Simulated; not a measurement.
## Run report: GdCoC$_{2}$, single-point calculation (part 1 of 2)

The run: single-point calculation of GdCoC$_{2}$ (Amm2, 4 atoms in the cell). Method and program: DFT, PBEsol, PAW with the program's default frozen-core files, scalar-relativistic, spin-polarised.

The structure derives from a Materials Project entry. It belongs to a series of runs on one base structure; here: total moment held at 3.49 μB, PAW files. Figures and captions count atoms from 1; the log counts them from 0 in places.

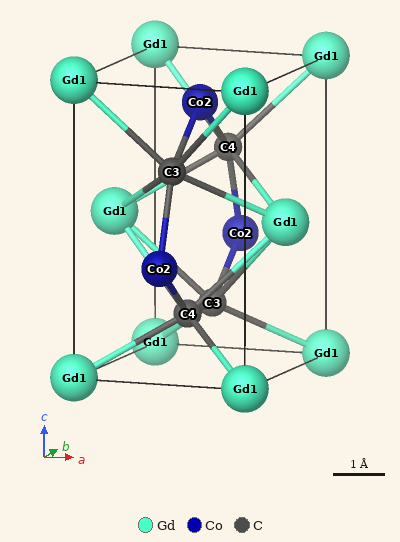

*The structure (ball-and-stick view of the cell 2 times as large as that of the calculation, set on its symmetry axes, seen slightly off an axis; atoms are numbered from 1 in the order of the input). An atom can appear more than once, as a periodic image.*

Input:
```yaml
crystal:
  lattice:
    - [3.64299258, 0.0, 0.0]
    - [0.0, 2.241891455, 3.00195004]
    - [0.0, -2.241891455, 3.00195004]
  atoms:
    - { symbol: Gd, position: [0.0, 0.00388472, 0.00388472], spin: 3.49 }
    - { symbol: Co, position: [0.5, 0.38828412, 0.38828412] }
    - { symbol: C, position: [0.5, 0.84968538, 0.54313322] }
    - { symbol: C, position: [0.5, 0.54313322, 0.84968538] }
magnetization:
  spin_polarized: true
  initial_magnetization: 3.49
  spin_locking: { lock_magnetization: hard }
kpoints:
  mp_grid: { grid: [8, 8, 8] }
scf:
  occupations: { method: fermi_dirac, width: 0.05 }
hamiltonian:
  xc: pbesol
  pseudopotentials: { kind: paw }
output:
  forces: true
  stress: true
  eigenvalues: true
  write_density: true
  write_potential: true
  elf: true
  volumetric_format: npy
```

Hardware: 2 threads of Arm Neoverse V1, 24 GiB of memory available, shared host.

Launch command:
```bash
dft run input.yaml --threads 2 --pin off --max-ram 6144MiB --backend cpu --events-out ev --progress --plain --runs-dir out
```

Log:
```
Warning: where an SCF of this run starts from atoms to list the orders of its open shells, Gd (site 0, from 0) starts with 6.64 μB on its 4f shell, in the place of the 3.49 μB that the deck gives it: an open f shell starts with all that it can hold by Hund's first rule. To start from spheres of the given moment, type scf.initial_density.shell_occupations: []
Warning: output.stress: scf.convergence.dr2_threshold = 1e-7 eV (the SCF's general default) is looser than the 4e-10 eV advised for a printed stress (1e-10 eV for each atom of the cell: 4). What an SCF threshold leaves in a stress goes as its square root, and in the free energy as the threshold itself, and one threshold admits the most on a small cell: of the crystals measured, under no hybrid functional and no lock of the moments, on runs that ended without the residual-converged pass, on stresses that held no estimate of that error, the worst erred by over 100 MPa in a component at 1e-7 eV an atom and by under 5 at 1e-10. Set scf.convergence.dr2_threshold to 4e-10 eV or tighter. The threshold is an SCF's pass mark: one that does not reach it within its budget of iterations ends unconverged, or closes short of it on a stop that the run arms, and scf.convergence.dr2_threshold's page says what that costs each kind of run
Engine: dft, aarch64-unknown-linux-gnu
Pseudopotentials: kind: paw
Pseudopotential: Gd, paw, valence charge 18, recommended cutoff 420 eV (normal), Gd.paw
Pseudopotential: Co, paw, valence charge 17, recommended cutoff 420 eV (normal), Co.paw
Pseudopotential: C, paw, valence charge 4, recommended cutoff 420 eV (normal), C.paw
Functional definition: PBEsol
  exchange = pbesol_x
  correlation = pbesol_c
Crystal: 4 atoms, lattice volume = 49.035 Å³
Basis set: ecut = 420 eV, 977 PW (Γ), exchange–correlation on 50×54×54 points (8 copies of the dense FFT grid, shifted against one another)
Bands: 28, of which v1, the nominal top of the filled ones, is band 22 counted from 1 (21 counted from 0)
Symmetry: 4 space group operations
Space group: Amm2 (ITA 38), of the structure as read, at distance tolerance 3.7e-5 Å
Magnetic group: BNS 38.187 (UNI 285), of the structure as read, at distance tolerance 3.7e-5 Å
k-points: 105 of 512 (time reversal used)
Non-local potential: Gd, projectors of the file, l = 0: 3, l = 1: 2, l = 2: 2, l = 3: 3
Non-local potential: Co, projectors of the file, l = 0: 3, l = 1: 2, l = 2: 3, l = 3: 1
Non-local potential: C, projectors of the file, l = 0: 2, l = 1: 2, l = 2: 1
PAW form: soft (Blöchl's): semilocal exchange-correlation on the pseudo side does not see the compensation charge
PAW frozen core: Gd, regenerated for the run's functional, and the local potential with it (the file was generated under x = pbe(κ = 0.804, μ = 0.2195149727645171), c = pbe(β = 0.06672455060314922))
PAW frozen core: Co, regenerated for the run's functional, and the local potential with it (the file was generated under x = pbe(κ = 0.804, μ = 0.2195149727645171), c = pbe(β = 0.06672455060314922))
PAW frozen core: C, regenerated for the run's functional, and the local potential with it (the file was generated under x = pbe(κ = 0.804, μ = 0.2195149727645171), c = pbe(β = 0.06672455060314922))
PAW one-centre angular grid: Gd, 590 points (default); XC on 64 Gauss nodes
PAW one-centre angular grid: Co, 590 points (default); XC on 64 Gauss nodes
PAW one-centre angular grid: C, 110 points (default); XC on 64 Gauss nodes
Initial density: superposition of atomic densities (chi_scale 0.1, normalization cell, long waves kept (reshape's long-wave potential 0.00 eV rms))
Starting moments: Σ|m| = 3.49 μB on 1 of 4 sites
Initial wavefunctions: pseudopotential atomic-orbital guess
Functional: x = pbesol(κ = 0.804, μ = 0.12345679012345678), c = pbesol(β = 0.046)
SCF iter   1: F=—  HF=-14817.968057 eV  |F-HF|=—  |Δ(HF+E_count)|=         —  Δρ=2.67e-1 (↑2.67e-1 ↓5.63e-2)  dr2=2.33e1  dr2_m=1.01e1  M=3.490 μB ∫|m|=9.175 μB  β_m=0.30  ethr=3.10e-3  ⟨swp⟩=5.8  Hψ=21492  notcnv=0
preconditioner: auto → Kerker (q_TF=auto, 2.669 Å⁻¹)  [metal: Δε(μ)=0.001 eV  Ē_g=9.910 eV  σ=0.050 eV  W_gap=0.01  n_scr=16 (ndim 8)  ℏωp=30.5 eV  f_vac=0.000  D(μ)=4.54/eV (n_scr^D=64)]
spin=Collinear: Kerker preconditioning applied to the charge; magnetization (m = ρ↑ − ρ↓) channel mixes plain (no charge-response kernel on spin).
SCF iter   2: F=—  HF=-14813.089315 eV  |F-HF|=—  |Δ(HF+E_count)|=    4.88e0  Δρ=1.29e-1 (↑1.29e-1 ↓1.21e-1)  dr2=1.40e0  dr2_m=6.73e0  M=3.490 μB ∫|m|=9.302 μB  β_m=0.43  ethr=3.10e-3  ⟨swp⟩=3.2  Hψ=15769  notcnv=0
SCF iter   3: F=—  HF=-14812.891525 eV  |F-HF|=—  |Δ(HF+E_count)|=   1.98e-1  Δρ=5.55e-2 (↑5.55e-2 ↓5.17e-2)  dr2=3.43e-1  dr2_m=1.22e0  M=3.490 μB ∫|m|=9.272 μB  β_m=0.57  ethr=3.10e-3  ⟨swp⟩=2.4  Hψ=11368  notcnv=0
SCF iter   4: F=—  HF=-14813.271755 eV  |F-HF|=—  |Δ(HF+E_count)|=   3.80e-1  Δρ=2.57e-2 (↑2.57e-2 ↓1.47e-2)  dr2=6.29e-1  dr2_m=2.04e-2  M=3.490 μB ∫|m|=9.252 μB  β_m=0.78  ethr=7.99e-4  ⟨swp⟩=2.8  Hψ=11211  notcnv=0
SCF iter   5: F=—  HF=-14813.458424 eV  |F-HF|=—  |Δ(HF+E_count)|=   1.87e-1  Δρ=1.15e-2 (↑5.72e-3 ↓1.15e-2)  dr2=1.57e-1  dr2_m=5.84e-3  M=3.490 μB ∫|m|=9.287 μB  β_m=0.73  ethr=7.99e-4  ⟨swp⟩=2.2  Hψ=10502  notcnv=0
SCF iter   6: F=—  HF=-14813.475250 eV  |F-HF|=—  |Δ(HF+E_count)|=         —  Δρ=6.39e-3 (↑3.90e-3 ↓6.39e-3)  dr2=2.11e-2  dr2_m=1.04e-2  M=3.490 μB ∫|m|=9.323 μB  β_m=0.73  ethr=3.64e-4  ⟨swp⟩=3.0  Hψ=11263  notcnv=0
Mixer restart at iter 6: flushing history
SCF iter   7: F=—  HF=-14813.474118 eV  |F-HF|=—  |Δ(HF+E_count)|=   1.13e-3  Δρ=5.65e-3 (↑5.65e-3 ↓3.55e-3)  dr2=1.90e-2  dr2_m=2.27e-3  M=3.490 μB ∫|m|=9.336 μB  β_m=0.80  ethr=4.91e-5  ⟨swp⟩=2.6  Hψ=11091  notcnv=0
SCF iter   8: F=—  HF=-14813.479772 eV  |F-HF|=—  |Δ(HF+E_count)|=   5.65e-3  Δρ=4.56e-3 (↑2.45e-3 ↓4.56e-3)  dr2=1.38e-2  dr2_m=1.35e-3  M=3.490 μB ∫|m|=9.355 μB  β_m=0.70  ethr=4.43e-5  ⟨swp⟩=2.5  Hψ=12083  notcnv=0
SCF iter   9: F=—  HF=-14813.475988 eV  |F-HF|=—  |Δ(HF+E_count)|=   3.78e-3  Δρ=1.73e-3 (↑1.73e-3 ↓1.01e-3)  dr2=2.62e-3  dr2_m=1.26e-4  M=3.490 μB ∫|m|=9.368 μB  β_m=0.60  ethr=3.20e-5  ⟨swp⟩=2.1  Hψ=12034  notcnv=0
SCF iter  10: F=—  HF=-14813.475845 eV  |F-HF|=—  |Δ(HF+E_count)|=   1.43e-4  Δρ=4.25e-4 (↑4.25e-4 ↓3.71e-4)  dr2=3.41e-4  dr2_m=9.50e-6  M=3.490 μB ∫|m|=9.368 μB  β_m=0.71  ethr=6.09e-6  ⟨swp⟩=2.0  Hψ=9201  notcnv=0
SCF iter  11: F=—  HF=-14813.475929 eV  |F-HF|=—  |Δ(HF+E_count)|=   8.32e-5  Δρ=2.59e-4 (↑2.43e-4 ↓2.59e-4)  dr2=6.10e-5  dr2_m=4.72e-7  M=3.490 μB ∫|m|=9.367 μB  β_m=0.86  ethr=7.93e-7  ⟨swp⟩=2.0  Hψ=8594  notcnv=0
SCF iter  12: F=—  HF=-14813.475939 eV  |F-HF|=—  |Δ(HF+E_count)|=   1.09e-5  Δρ=1.21e-4 (↑1.07e-4 ↓1.21e-4)  dr2=1.57e-5  dr2_m=9.03e-8  M=3.490 μB ∫|m|=9.367 μB  β_m=0.93  ethr=1.42e-7  ⟨swp⟩=2.1  Hψ=7889  notcnv=0
SCF iter  13: F=—  HF=-14813.475939 eV  |F-HF|=—  |Δ(HF+E_count)|=   8.40e-7  Δρ=3.55e-5 (↑3.55e-5 ↓2.15e-5)  dr2=1.26e-6  dr2_m=6.14e-8  M=3.490 μB ∫|m|=9.366 μB  β_m=0.96  ethr=3.65e-8  ⟨swp⟩=2.0  Hψ=9761  notcnv=0
SCF iter  14: F=—  HF=-14828.701897 eV  |F-HF|=—  |Δ(HF+E_count)|=         —  Δρ=3.49e-1 (↑3.32e-1 ↓3.49e-1)  dr2=2.76e-1  dr2_m=5.20e1  M=3.490 μB ∫|m|=6.560 μB  β_m=1.00  ethr=2.93e-9  ⟨swp⟩=2.1  Hψ=8313  notcnv=0
Mixer restart at iter 14: flushing history
SCF iter  15: F=—  HF=-14816.636757 eV  |F-HF|=—  |Δ(HF+E_count)|=    1.21e1  Δρ=3.24e-1 (↑2.81e-1 ↓3.24e-1)  dr2=1.73e0  dr2_m=4.07e1  M=3.490 μB ∫|m|=8.989 μB  β_m=0.96  ethr=1.16e-4  ⟨swp⟩=4.3  Hψ=18335  notcnv=0
SCF iter  16: F=—  HF=-14814.216682 eV  |F-HF|=—  |Δ(HF+E_count)|=    2.42e0  Δρ=9.99e-2 (↑9.99e-2 ↓4.20e-2)  dr2=4.95e0  dr2_m=4.90e-1  M=3.490 μB ∫|m|=9.156 μB  β_m=0.98  ethr=1.16e-4  ⟨swp⟩=4.0  Hψ=20888  notcnv=0
SCF iter  17: F=—  HF=-14817.455693 eV  |F-HF|=—  |Δ(HF+E_count)|=    3.24e0  Δρ=1.43e-1 (↑1.43e-1 ↓1.40e-1)  dr2=2.12e1  dr2_m=5.57e-2  M=3.490 μB ∫|m|=9.270 μB  β_m=0.67  ethr=1.16e-4  ⟨swp⟩=4.7  Hψ=24809  notcnv=0  recentre
SCF iter  18: F=—  HF=-14813.484879 eV  |F-HF|=—  |Δ(HF+E_count)|=    3.97e0  Δρ=2.87e-2 (↑2.87e-2 ↓5.96e-3)  dr2=1.59e-1  dr2_m=1.25e-1  M=3.490 μB ∫|m|=9.311 μB  β_m=0.71  ethr=1.16e-4  ⟨swp⟩=4.0  Hψ=22319  notcnv=0
SCF iter  19: F=—  HF=-14813.472843 eV  |F-HF|=—  |Δ(HF+E_count)|=   1.20e-2  Δρ=7.72e-3 (↑7.72e-3 ↓4.79e-3)  dr2=1.60e-2  dr2_m=1.47e-2  M=3.490 μB ∫|m|=9.334 μB  β_m=0.81  ethr=1.16e-4  ⟨swp⟩=2.8  Hψ=14216  notcnv=0
SCF iter  20: F=—  HF=-14813.475028 eV  |F-HF|=—  |Δ(HF+E_count)|=   2.18e-3  Δρ=1.12e-2 (↑1.12e-2 ↓1.03e-2)  dr2=2.90e-3  dr2_m=5.13e-2  M=3.490 μB ∫|m|=9.391 μB  β_m=0.70  ethr=3.71e-5  ⟨swp⟩=2.9  Hψ=13136  notcnv=0
SCF iter  21: F=—  HF=-14813.475876 eV  |F-HF|=—  |Δ(HF+E_count)|=   8.49e-4  Δρ=3.94e-3 (↑3.38e-3 ↓3.94e-3)  dr2=8.92e-4  dr2_m=5.88e-3  M=3.490 μB ∫|m|=9.374 μB  β_m=0.85  ethr=6.75e-6  ⟨swp⟩=2.2  Hψ=11748  notcnv=0
SCF iter  22: F=—  HF=-14813.475935 eV  |F-HF|=—  |Δ(HF+E_count)|=   5.92e-5  Δρ=6.19e-4 (↑6.19e-4 ↓1.32e-4)  dr2=1.15e-4  dr2_m=4.84e-5  M=3.490 μB ∫|m|=9.367 μB  β_m=0.93  ethr=2.07e-6  ⟨swp⟩=2.0  Hψ=9654  notcnv=0
SCF iter  23: F=—  HF=-14813.475942 eV  |F-HF|=—  |Δ(HF+E_count)|=   6.90e-6  Δρ=2.94e-4 (↑6.64e-5 ↓2.94e-4)  dr2=2.73e-5  dr2_m=1.23e-5  M=3.490 μB ∫|m|=9.366 μB  β_m=0.95  ethr=2.68e-7  ⟨swp⟩=2.0  Hψ=9182  notcnv=0
SCF iter  24: F=—  HF=-14813.475938 eV  |F-HF|=—  |Δ(HF+E_count)|=   4.06e-6  Δρ=7.70e-5 (↑1.97e-5 ↓7.70e-5)  dr2=3.17e-6  dr2_m=5.15e-7  M=3.490 μB ∫|m|=9.367 μB  β_m=0.98  ethr=6.35e-8  ⟨swp⟩=2.0  Hψ=9650  notcnv=0
SCF iter  25: F=—  HF=-14813.475939 eV  |F-HF|=—  |Δ(HF+E_count)|=         —  Δρ=2.66e-5 (↑1.08e-5 ↓2.66e-5)  dr2=4.82e-7  dr2_m=5.81e-8  M=3.490 μB ∫|m|=9.366 μB  ethr=7.36e-9  ⟨swp⟩=1.7  Hψ=6636  notcnv=0
Mixer restart at iter 25: flushing history
SCF iter  26: F=—  HF=-14813.475939 eV  |F-HF|=—  |Δ(HF+E_count)|=         —  Δρ=5.66e-6 (↑5.66e-6 ↓5.57e-6)  dr2=8.41e-8  dr2_m=2.78e-9  M=3.490 μB ∫|m|=9.366 μB  β_m=0.98  ethr=2.93e-9  ⟨swp⟩=6.5  Hψ=23586  notcnv=0
SCF iter  27: F=—  HF=-14813.475939 eV  |F-HF|=—  |Δ(HF+E_count)|=   1.10e-8  Δρ=8.41e-6 (↑8.41e-6 ↓7.08e-6)  dr2=8.88e-8  dr2_m=5.02e-10  M=3.490 μB ∫|m|=9.366 μB  β_m=0.98  ethr=1.95e-10  ⟨swp⟩=2.2  Hψ=11489  notcnv=0
SCF iter  28: F=—  HF=-14813.475939 eV  |F-HF|=—  |Δ(HF+E_count)|=   3.19e-9  Δρ=9.12e-6 (↑8.80e-6 ↓9.12e-6)  dr2=8.80e-8  dr2_m=1.33e-10  M=3.490 μB ∫|m|=9.366 μB  β_m=0.74  ethr=1.95e-10  ⟨swp⟩=2.0  Hψ=10513  notcnv=0
SCF iter  29: F=-14813.475939 eV  HF=-14813.475939 eV  |F-HF|=1.05e-8  |Δ(HF+E_count)|=   1.15e-8  Δρ=3.92e-6 (↑3.92e-6 ↓2.65e-6)  dr2=1.26e-8  dr2_m=1.00e-9  M=3.490 μB ∫|m|=9.366 μB  ethr=1.95e-10  ⟨swp⟩=7.3  Hψ=38658  notcnv=0
SCF 1 converged in 29 iterations: F = -14813.475939 eV  dr2 = 1.26e-8
  greatest PAW one-centre occupation: 1.002 electrons in one spin orbital (limit 2), on the Co atom at site 1 (counted from 0), in its partial waves of l = 1
Initial density: read from a saved state, or passed on in memory by an earlier SCF of this step, an earlier step, the calling program or the single point that the run made first
Starting moments: Σ|m| = 3.49 μB on 1 of 4 sites; this step starts from the density that it was given
Initial wavefunctions: those read from a saved state, or passed on in memory by an earlier step or the calling program
iter 1 solved again at ethr=2.93e-11 eV; its pass at ethr=2.33e-6 eV (dr2=1.26e-8 eV) is discarded
```

The run behind this (4 atoms in its input) took 2.6 min of wall time on 2 threads of Arm Neoverse V1. The machine was shared with other jobs. The program was a development build.
